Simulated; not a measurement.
**CrTe2: one candidate structure**

Aim: relax CrTe2 from this start, structure listed in a database for this formula (P-3m1, No. 164), and see where it ends.

Computed with an electronic-structure code (DFT PBE, scalar-relativistic, plane waves, PAW, unless a step's input says otherwise).

**What is known from experiment.**

1T-CrTe₂ is built of layers of edge-sharing CrTe₆ octahedra, covalently bonded within each layer and held to one another mainly by van der Waals forces. In epitaxial films grown by molecular-beam epitaxy on sapphire (0001), electron microscopy (HAADF-STEM), with the sapphire lattice as reference, gives a = 3.93 ± 0.06 Å and c = 6.02 ± 0.05 Å [2]. This a is larger than the 3.8 Å or so usual for the bulk, so it describes the supported film and not the free crystal. X-ray analysis of the films points to little or no intercalated chromium [2].

The layers are ferromagnetic, but the easy direction differs between samples. Millimetre-sized grains, made by removing potassium from KCrTe₂, have a Curie temperature of 320 K and an in-plane easy axis at all temperatures studied, by SQUID magnetometry [1]. A film 12 unit cells thick on sapphire has an out-of-plane easy axis, read from the hysteresis of its anomalous Hall effect at low temperature [2]. Thickness and strain may both contribute to the difference.

Photoemission from an uncapped, slightly oxidised film of 18 unit cells places Te 3d₅/₂ at 572.0 eV, Te 3d₃/₂ at 582.4 eV, Cr 2p₃/₂ at 573.5 eV and Cr 2p₁/₂ at 582.7 eV, with C 1s set to 284.8 eV [2]. The Te and Cr lines overlap, which makes the chromium positions dependent on the fit.

Sources

[1] "Stability of the In-Plane Room Temperature van der Waals Ferromagnet Chromium Ditelluride and Its Conversion to Chromium-Interleaved CrTe$_2$ Compounds" (2023, arXiv:2301.09127)
[2] "ZrTe2/CrTe2: an epitaxial van der Waals platform for spintronics" (2022, doi:10.1038/s41467-022-30738-1)

This is context; the session makes no direct comparison.

## Step 1: Starting point

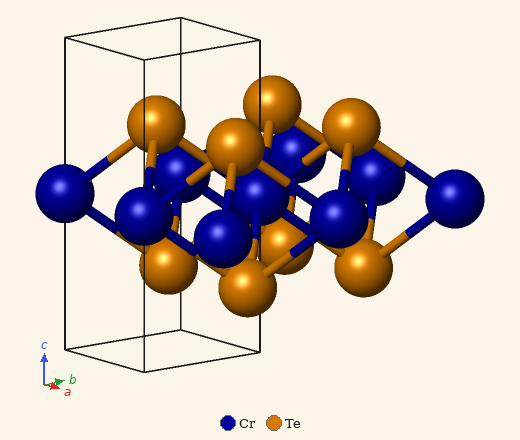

The starting structure, seen slightly off an axis (chromium blue, tellurium orange). 2×2×1 cells are drawn. Atoms on the faces are drawn again on the opposite ones.

Structure file:

```cif
data_structure
_symmetry_space_group_name_H-M 'P 1'
_symmetry_Int_Tables_number 1
_cell_length_a 3.8633
_cell_length_b 3.8633
_cell_length_c 6.1996
_cell_angle_alpha 90.000
_cell_angle_beta 90.000
_cell_angle_gamma 120.000
_cell_volume 80.13
loop_
_atom_site_label
_atom_site_type_symbol
_atom_site_fract_x
_atom_site_fract_y
_atom_site_fract_z
_atom_site_occupancy
Cr1 Cr 0.00000 0.00000 0.50000 1
Te1 Te 0.33333 0.66667 0.25212 1
Te2 Te 0.66667 0.33333 0.74788 1
```

## Step 2: Probe: one point at the start

File input.yaml:

```yaml
crystal:
  lattice:
    - [3.8632595901, 0.0, 0.0]
    - [-1.9316297951, 3.3456809465, 0.0]
    - [0.0, 0.0, 6.1995532122]
  atoms:
    - { symbol: Cr, position: [0.0, 0.0, 0.5], spin: 3.0 }
    - { symbol: Te, position: [0.33333333, 0.66666667, 0.25212453] }
    - { symbol: Te, position: [0.66666667, 0.33333333, 0.74787547] }
basis:
  ecutwfc: 420
kpoints:
  mp_grid: { grid: [6, 6, 4] }
hamiltonian:
  xc: pbe
scf:
  occupations: { method: gaussian, width: 0.1 }
  lower_state_search: "off"
output:
  forces: true
  stress: true
  eigenvalues: true
  populations: true
magnetization:
  spin_polarized: true
```

On the command line:

```console
$ dft run input.yaml --threads 1 --pin off --max-ram 2560MiB --backend cpu --events-out ev --progress --plain --runs-dir out
```

The program printed:

```text
[... 44 lines left out ...]
SCF 1 converged in 13 iterations: F = -17338.218648 eV  dr2 = 4.64e-9
SCF converged after 13 iterations
an eigenvalue changed by more than its tolerance at an iteration that met the thresholds in force, so the SCF went on 1 time: the last check found none over its tolerance
Magnetization: 2.4570 μB (24.2285 up, 21.7715 down)
Absolute magnetization: 3.4670 μB (∫|ρ↑−ρ↓|, with the PAW one-centre terms)
Spin contamination: 0.2752 ħ² per cell (⟨S²⟩ above its minimum at these occupations)
Per-site moments (μB) at R_I (Å): [(2.7201719732502396, 1.1172906906691162), (-0.15254714063727798, 1.1172906906691162), (-0.1525471406372786, 1.1172906906691162)]
Free energy (F): -17338.218648 eV
Harris-Foulkes:  -17338.218648 eV  (|F-HF|=3.64e-11)
Internal energy: -17338.205805 eV  (E = F + TS)
E sigma→0 (E₀):  -17338.212227 eV
Entropy (-TS):   -0.012844 eV (-4.281 meV/atom)
Fermi energy:    9.677107 eV
--- Per-component energies (eV) ---
  E_band       = -750.512960
  E_kinetic    = 702.225607
  E_local      = -4507.634301  (includes V_loc(G=0)·N_el)
  E_nonlocal   = -537.615802
  E_hartree    = 2490.497132
  E_xc         = -386.651284
  E_vxc        = -384.258613  (∫ρ·V_xc dr)
  E_paw        = -10523.116025  (= ΣΔE_a)
  E_vpaw       = -1004.226559  (= ΣTr[D̂ρ^β])
  E_aug_tail   = -0.000036  (compensation charges beyond the density's cutoff)
  E_ewald      = -4575.911095
  E_smearing   = -0.012844  (= −TS)
  E_closure    = -0.000000  (closes the sum)
  Σ components = -17338.218648   (vs F -17338.218648, Δ=0.00e0)
--- Forces (eV/Å), atoms counted from 1 ---
  atom   1  Cr     0.00000000     0.00000000     0.00000000
  atom   2  Te    -0.00000000    -0.00000000    -0.00550051
  atom   3  Te     0.00000000     0.00000000     0.00550051
  max |Σ_I F_I| component: 1.73e-18 eV/Å
--- Stress (GPa, compression-positive) ---
       -0.737000       0.000000       0.000000
        0.000000      -0.737000       0.000000
        0.000000       0.000000      -0.276410
  P = ⅓ Tr σ = -0.5835 GPa (-5.835 kbar)
--- Band table (eV; the first three rows and the last of 48) ---
  k-point 0 ↑: bands = ["-62.7082", "-34.0794", "-34.0714", "-34.0714", "-26.6844", "-26.6844", "-26.6812", "-26.6812", "-26.6705", "-26.6705", "-26.6643", "-26.6643", "-26.6626", "-26.6604", "-2.5036", "-0.6658", "4.7646", "7.3057", "7.3057", "8.5588", "8.5588", "8.8066", "10.7634", "10.7634", "11.1123", "12.2064", "12.2064", "14.5896", "15.6954", "16.9781"]
  k-point 1 ↑: bands = ["-62.7082", "-34.0794", "-34.0714", "-34.0714", "-26.6839", "-26.6839", "-26.6816", "-26.6816", "-26.6701", "-26.6701", "-26.6649", "-26.6649", "-26.6623", "-26.6607", "-2.3464", "-0.9938", "5.4351", "7.3271", "7.3271", "8.5548", "8.5548", "8.6535", "10.1344", "10.6166", "10.6166", "12.4047", "12.4047", "14.7617", "16.4004", "16.7934"]
  k-point 2 ↑: bands = ["-62.7082", "-34.0794", "-34.0714", "-34.0714", "-26.6830", "-26.6830", "-26.6823", "-26.6823", "-26.6696", "-26.6696", "-26.6655", "-26.6655", "-26.6618", "-26.6612", "-2.0856", "-1.4053", "6.4914", "7.3491", "7.3491", "7.9598", "8.5509", "8.5509", "9.4574", "10.4915", "10.4915", "12.5876", "12.5876", "15.0042", "16.5193", "16.6133"]
  k-point 23 ↓: bands = ["-59.8910", "-31.3341", "-31.2883", "-31.2883", "-26.7161", "-26.7151", "-26.7151", "-26.7128", "-26.7050", "-26.7040", "-26.7040", "-26.7023", "-26.6924", "-26.6924", "-0.6084", "-0.6084", "5.8143", "5.8143", "6.0804", "6.8425", "8.6480", "8.6480", "11.4736", "11.7468", "11.7468", "12.8665", "12.8665", "16.0383", "16.0383", "16.6995"]
--- Löwdin populations: 3 sites ---
  site symbol       q [e]    m [muB]
     0     Cr     13.6305     3.0123
     1     Te     16.0947    -0.2884
     2     Te     16.0947    -0.2884
  spilling = 0.003912 (of n_electrons = 46.000000)
```

Wall time 12 s (1 thread of Arm Neoverse V1, shared host); peak memory 0.4 GiB.

Per atom:

| atom | moment in the atom's sphere (μB) | Löwdin electrons |
| --- | --- | --- |
| Cr1 | 2.72 | 13.63 |
| Te2 | -0.15 | 16.09 |
| Te3 | -0.15 | 16.09 |

The Löwdin counts miss 0.18 of the 46 electrons, which the atomic orbitals do not span, so they are no charges.

From the probe: pressure -0.6 GPa, largest force 0.01 eV/Å, gap on this mesh none (metal). The gap decides the next run's mesh: 12×12×8 points.

(Part 1 of 2 ends here.)
